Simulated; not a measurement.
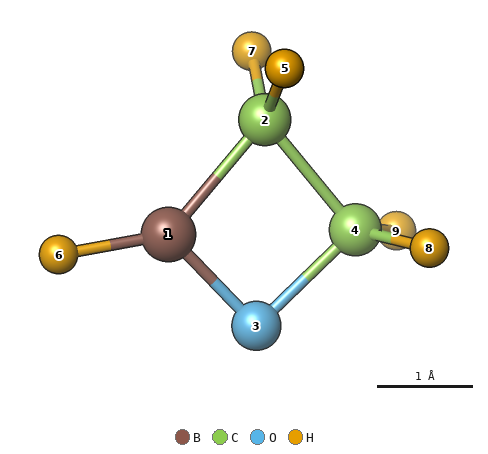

The structure (ball-and-stick view, seen at a tilt; atoms are numbered from 1 in the order of the input). Bond lengths as drawn: B–C 1.58 Å, B–H 1.19 Å, B–O 1.36 Å, C–C 1.53 Å, C–H 1.09 Å and C–O 1.45 Å.

Single-point calculation, with input and output: C2H5BO

System: C2H5BO.
Method: RKS wB97M-V/def2-TZVPP.

The geometry comes from this level: PBE0-D4/def2-TZVP.

## Input
```yaml
crystal:
  periodic: [false, false, false]
  atoms:
    - {symbol: B, position_ang: [1.154875, -0.065531, -0.346802]}
    - {symbol: C, position_ang: [-0.202349, 0.736476, -0.247699]}
    - {symbol: O, position_ang: [0.693854, -1.176438, 0.297220]}
    - {symbol: C, position_ang: [-0.613609, -0.559512, 0.461308]}
    - {symbol: H, position_ang: [-0.729916, 0.947138, -1.178665]}
    - {symbol: H, position_ang: [2.263308, 0.062538, -0.773225]}
    - {symbol: H, position_ang: [-0.211591, 1.632245, 0.374333]}
    - {symbol: H, position_ang: [-1.375343, -1.159704, -0.039959]}
    - {symbol: H, position_ang: [-0.854037, -0.470417, 1.522437]}
basis:
  gaussian: {orbitals: def2-TZVPP}
hamiltonian: {xc: {name: wB97M-V}}
```

Launched with:
```bash
dft run in.yaml --threads 2 --pin off --events-out ev --progress --plain --max-ram 4352MiB
```

## The program's output
```
Functional definition: wB97M-V
  name "wB97M-V"
  cite "Mardirossian & Head-Gordon, J. Chem. Phys. 144, 214110 (2016) doi:10.1063/1.4952647"
  cite "Becke, J. Chem. Phys. 107, 8554 (1997) doi:10.1063/1.475007"
  cite "Vydrov & Van Voorhis, J. Chem. Phys. 133, 244103 (2010) doi:10.1063/1.3521275"
  # Of w^i u^j: cxij and so on, Table III.
  parameter omega = 0.3/bohr
  parameter cx = 0.15
  parameter cx01 = 1.007
  parameter cx10 = 0.259
  parameter css00 = 0.443
  parameter css04 = -1.437
  parameter css10 = -4.535
  parameter css20 = -3.390
  parameter css43 = 4.278
  parameter cos00 = 1.000
  parameter cos10 = 1.358
  parameter cos20 = 2.924
  parameter cos21 = -8.812
  parameter cos60 = -1.390
  parameter cos61 = 9.142
  parameter b = 6.0
  parameter c = 0.01
  gx(w, u) = 1 - cx + cx01*u + cx10*w
  gss(w, u) = css00 + css04*u^4 + css10*w + css20*w^2 + css43*w^4*u^3
  gos(w, u) = cos00 + cos10*w + (cos20 + cos21*u)*w^2 + (cos60 + cos61*u)*w^6
  exchange = spin_sum(e_x_unif_sr(omega)*gx(b97_w, b97_u_x)) + cx*exact_x_sr(omega) + exact_x_lr(omega)
  correlation = spin_sum(e_c_pw_mod_same_spin*gss(b97_w, b97_u_same))
      + integral(e_c_pw_mod_opposite_spin*gos(b97_w_opposite, b97_u_opposite)) + vv10(b, c)
975 factors; their error is unknown
256 factors; integrals over basis functions are off by at most 1.0e-5 eV
mean field evaluation 1: about -4874.3040 eV, gradient 4.8e1 eV
mean field evaluation 2: about -4874.9861 eV, gradient 4.8e1 eV
mean field evaluation 4: about -4878.8822 eV, gradient 2.4e0 eV
mean field evaluation 8: about -4878.9066 eV, gradient 7.8e-2 eV
mean field evaluation 16: about -4878.8871 eV, gradient 8.9e-5 eV
mean field -4878.88709567 eV, -179.2957937375 hartree, gradient 8.9e-5 eV, S^2 0.000000; 0 other end points of the search recorded, 0 dependent functions left out
reference -4878.88714337 eV, -179.2957954903 hartree; 15, 15 occupied and 179, 179 virtual orbitals, 975 factors
Total energy: -4878.88714337 eV, -179.2957954903 hartree
```

## Results in brief

| quantity | value |
| --- | --- |
| outcome | converged |
| total energy | −4878.8871 eV |
| SCF solution under orbital rotations | stable |
| hardware | 2 threads of Arm Neoverse V1, 23 GiB of memory available, shared host |
| wall time | 9.5 s (CPU time 18 s) |
| peak memory | 0.47 GiB |
